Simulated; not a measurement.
# Collinear magnetic orders of NiH2O2, part 2 of 2

Wanted: the moments of NiH2O2 and the energy of each order that was tried.

Plane-wave spin-polarised DFT; first run at LDA with U = 7.8 eV on Ni d; each input names its own settings.

So far. Step 2 (Run 1 (ferro +)): The run ends ferromagnetic, with moments up to 1.73 μB. Step 3 (Start 2: antiferro q=(1/2,1/2,1/2) +−): The run ends antiferromagnetic, with moments up to 1.73 μB, 0.140 meV an atom above the first run in free energy.

### Step 4. Order 3, typed as antiferro q=(1/2,1/2,0) +− (continued)

Level of this step: LDA with U = 7.8 eV on Ni d; plane-wave spin-polarised DFT, collinear, default PAW files, self-consistent single point.

Site moment by atom:

| atom | site moment (μB) |
| --- | --- |
| Ni1 | 1.73 |
| Ni2 | -1.73 |
| H3 | 0.00 |
| H4 | 0.00 |
| H5 | 0.00 |
| H6 | 0.00 |
| O7 | -0.01 |
| O8 | 0.01 |
| O9 | -0.01 |
| O10 | 0.01 |

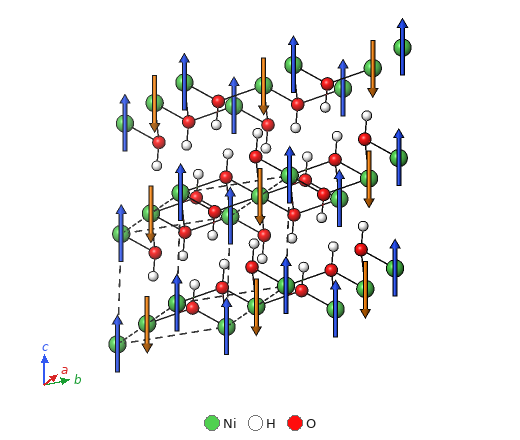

Site moment as arrows, the longest 1.73 μB. Up and down stand for the sign. Arrows give size and sign along the axis of quantisation, drawn up and down the page. The two directions have two colours. Bonds to atoms that aren't drawn are left out. 1×2×2 cells are drawn. Some periodic images of atoms are drawn too.

The run ends antiferromagnetic, with moments up to 1.73 μB, 0.0908 meV an atom above the first run in free energy.

### Step 5. Start 4: antiferro q=(0,1/2,0) +−

To compare like with like, the orbital state of the lowest run so far is carried over.

The cell is doubled to 10 atoms to hold this order.

This run holds the same structure in another cell (a 6.309 → 3.155 Å, b 5.453 → 6.309 Å, α 93.8 → 93.3°, γ 30.2 → 60.4°).

input.yaml

```yaml
crystal:
  lattice:
    - [2.726516, -1.586721, 0.0]
    - [5.453032, 3.173442, 0.0]
    - [-0.305629, 0.0, 4.608637]
  atoms:
    - { symbol: Ni, position: [0.0, 0.0, 0.0], spin: 2.0 }
    - { symbol: Ni, position: [0.0, 0.5, 0.0], spin: -2.0 }
    - { symbol: H, position: [0.692452, 0.346226, 0.431985] }
    - { symbol: H, position: [0.692452, 0.846226, 0.431985] }
    - { symbol: H, position: [0.307548, 0.153774, 0.568015] }
    - { symbol: H, position: [0.307548, 0.653774, 0.568015] }
    - { symbol: O, position: [0.68067, 0.340335, 0.221188] }
    - { symbol: O, position: [0.68067, 0.840335, 0.221188] }
    - { symbol: O, position: [0.31933, 0.159665, 0.778812] }
    - { symbol: O, position: [0.31933, 0.659665, 0.778812] }
magnetization:
  spin_polarized: true
kpoints:
  mp_grid: { grid: [10, 5, 6] }
hamiltonian:
  xc: lda
  hubbard:
    occupation_matrices:
      a0_more:
        matrix:
          - [0.998, 0.0, 0.0, 0.0001, 0.0]
          - [0.0, 0.9979, 0.0, -0.0002, 0.0]
          - [0.0, 0.0, 0.9979, 0.0, 0.0001]
          - [0.0001, -0.0002, 0.0, 0.9977, 0.0]
          - [0.0, 0.0, 0.0001, 0.0, 0.9978]
      a0_less:
        matrix:
          - [0.996, -0.0034, 0.0, -0.0027, 0.0]
          - [-0.0034, 0.4563, 0.0, -0.4142, 0.0]
          - [0.0, 0.0, 0.4549, 0.0, 0.4179]
          - [-0.0027, -0.4142, 0.0, 0.68, 0.0]
          - [0.0, 0.0, 0.4179, 0.0, 0.6753]
    sites:
      - { site: 0, l: d, u_eff: 7.8, starting_ns: [{ spin: up, occupation_matrix: a0_more }, { spin: down, occupation_matrix: a0_less }] }
      - { site: 1, l: d, u_eff: 7.8, starting_ns: [{ spin: up, occupation_matrix: a0_less }, { spin: down, occupation_matrix: a0_more }] }
    projectors: ortho-atomic
scf:
  occupations: { method: fermi_dirac, width: 0.02 }
  lower_state_search: "off"
checkpoint:
  write: ground.run
  compress: false
  write_wavefunctions: false
  write_every: 100000
```

On the command line:

```sh
$ dft run input.yaml --threads 4 --pin off --max-ram 8192MiB --backend cpu --events-out ev --progress --plain --runs-dir out
```

Numbers of over 12 decimals in the logs are rounded to 6 here.

What it wrote:

```text
[...]
Crystal: 10 atoms, lattice volume = 79.752 Å³
Basis set: ecut = 420 eV, 1555 PW (Γ)
Bands: 44, of which v1, the nominal top of the filled ones, is band 32 counted from 1 (31 counted from 0)
Symmetry: 2 space group operations
[...]
k-points: 152 of 300
[...]
Starting moments: Σ|m| = 4 μB on 2 of 10 sites
[...]
Free energy (F): -13825.229262 eV
[...]
Internal energy: -13825.229262 eV  (E = F + TS)
E sigma→0 (E₀):  -13825.229262 eV
Fermi energy:    7.192365 eV
[...]
--- Specified on-site occupations, and those of the state reported ---
  electrons in the specified blocks: 16.5036 specified, 16.5070 found
[...]
Occupation matrices written to <dir>
[key lines of the parts left out:]
SCF converged after 14 iterations
Magnetization: 0.0000 μB (32.0000 up, 32.0000 down)
```

Wall time 24 s (4 threads of Arm Neoverse V1, shared host); peak memory 1.1 GiB.

The run ends antiferromagnetic, with moments up to 1.73 μB, 0.127 meV an atom above the first run in free energy.

### Step 6. Ranking

Lowest of the starts tried; no proof of the ground state. Ranking, by row:

| typed order | final state | order kept | energy over the lowest (meV an atom) | energy (meV a magnetic atom) | largest moment (μB) | net moment (μB a cell) | atoms |
| --- | --- | --- | --- | --- | --- | --- | --- |
| ferro + | ferromagnetic | yes | 0 | 0 | 1.729 | 2 | 5 |
| antiferro q=(1/2,1/2,0) +- | antiferromagnetic | yes | 0.091 | 0.454 | 1.728 | 0 | 10 |
| antiferro q=(0,1/2,0) +- | antiferromagnetic | yes | 0.127 | 0.635 | 1.728 | 0 | 10 |
| antiferro q=(1/2,1/2,1/2) +- | antiferromagnetic | yes | 0.14 | 0.699 | 1.728 | 0 | 10 |

### Step 7. Check by the couplings

Couplings from a run on the lowest state (constrained moments), the nearest shells, then any above a tenth of the largest J:

| pair | distance (Å) | mean J (meV) | range within the shell (meV) |
| --- | --- | --- | --- |
| Ni–Ni | 3.15 | 0.127 | 0 |
| Ni–Ni | 3.17 | 0.205 | 0 |
| Ni–Ni | 4.62 | 0.00435 | 0 |
| Ni–Ni | 5.44 | 0.0104 | 0 |
| Ni–Ni | 5.45 | 0.0121 | 0 |
| Ni–Ni | 5.49 | 0.0128 | 0 |
| Ni–Ni | 5.60 | -0.0195 | 0 |
| Ni–Ni | 5.74 | 0.00248 | 0 |
| Ni–Ni | 6.31 | -0.146 | 0 |
| Ni–Ni | 6.35 | -0.134 | 0 |
| Ni–Ni | 7.05 | -0.0883 | 0 |
| Ni–Ni | 7.38 | -0.0611 | 0 |

With E = −Σ J e·e over ordered pairs, summed pair by pair out to 11.76 Å, the orders cost (meV a magnetic atom):

| typed order | self-consistent | from the couplings |
| --- | --- | --- |
| ferro + | 0.0 | 0.0 |
| antiferro q=(1/2,1/2,0) +- | 0.5 | 0.5 |
| antiferro q=(0,1/2,0) +- | 0.6 | 0.7 |
| antiferro q=(1/2,1/2,1/2) +- | 0.7 | 0.7 |

### Step 8. Summary of results

- lowest state found: ferromagnetic (typed ferro +)
- largest site moment in that state: 1.73 μB
- net moment a cell in that state: 2 μB
- next state: antiferromagnetic, 0.454 meV a magnetic atom higher

**Reading.** Of the runs that finished, the ferromagnetic state from the start «ferro +» lies lowest, with moments up to 1.73 μB, 0.45 meV a magnetic atom below the next, an antiferromagnetic state. The two lowest states lie so close that the mesh, the functional or spin–orbit coupling could swap them. The moments on Ni change by no more than 1 % between the orders, so they keep their size. A coupling run on the lowest state with moments reads a negative rotation (-1.4 meV a cell at q = (0.25, 0.25, 0.25) of its cell, a point of a coarse mesh), so another order, collinear or not, may lie lower; for orders in the ranking the self-consistent energies outweigh this reading. The couplings rank the orders as the self-consistent runs do; the largest miss is 0.0331 meV, on an order at 0.635 meV.

What this leaves open: The k meshes of the cells are not all equivalent, which blurs small differences. Only 4 distinct collinear end states were compared; further patterns, canted and longer-period orders are not in the ranking. The cell is a computed entry of a database, at its computed volume; whether it is the phase that this substance takes at low temperature was not checked, so the results belong to this structure alone.

[Logs and program files are shortened in this print: banners, set-up blocks, solver, clock and traceback lines can be left out without a mark of their own.]

[Logs are printed without paths, hosts, clocks, repeated set-up lines and the standing remarks that a program may print on its own settings, such as how far it seeks lower states.]

[Hosts, paths, dates, database ids (printed as entryN), source tags and the programs' standing remarks are cut or masked in the printed files.]

[Where a cell is said to come from a database of computed structures, the database is the Materials Project.]
